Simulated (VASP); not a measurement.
# Structure of MnS

MnS, tetragonal, space group I4̄m2 (No. 119); a = 3.940 Å and c = 5.460 Å. Cell and atoms were relaxed with r²SCAN in VASP.

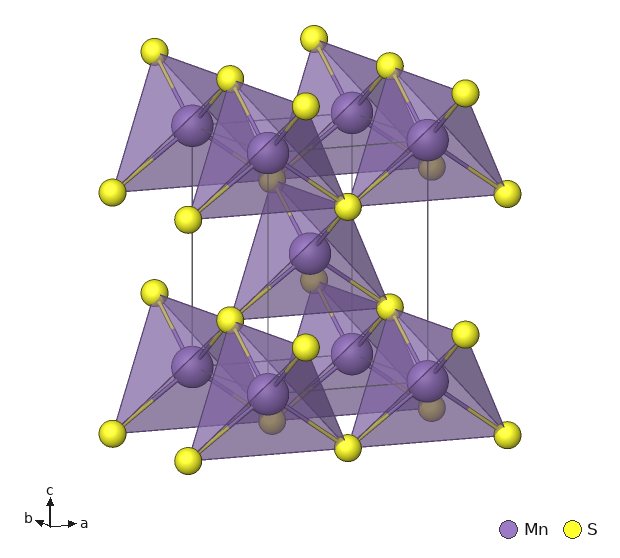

The Mn atoms sit inside the shaded polyhedra. Thin lines mark the conventional cell. Atoms beyond the cell are drawn where they complete the neighbours of those inside.

Around each Mn lie four S, at the corners of a tetrahedron, 2.40 Å away. The MnS₄ tetrahedra share corners with one another. Each S is bound to four Mn. The bonds link all atoms into one three-dimensional net.

The conventional cell holds 2 formula units in 84.7 Å³, which makes a density of 3.41 g/cm³. The relaxed cell's volume is 3.5 % smaller than the measured one.

Measured cost: 17 min on 4 MPI ranks of Intel Xeon Platinum 8488C (Sapphire Rapids), shared host (VASP, cell relaxation, r2SCAN, spin-polarised, MnS, 4 atoms, k-mesh 6×6×6, cutoff 400 eV).
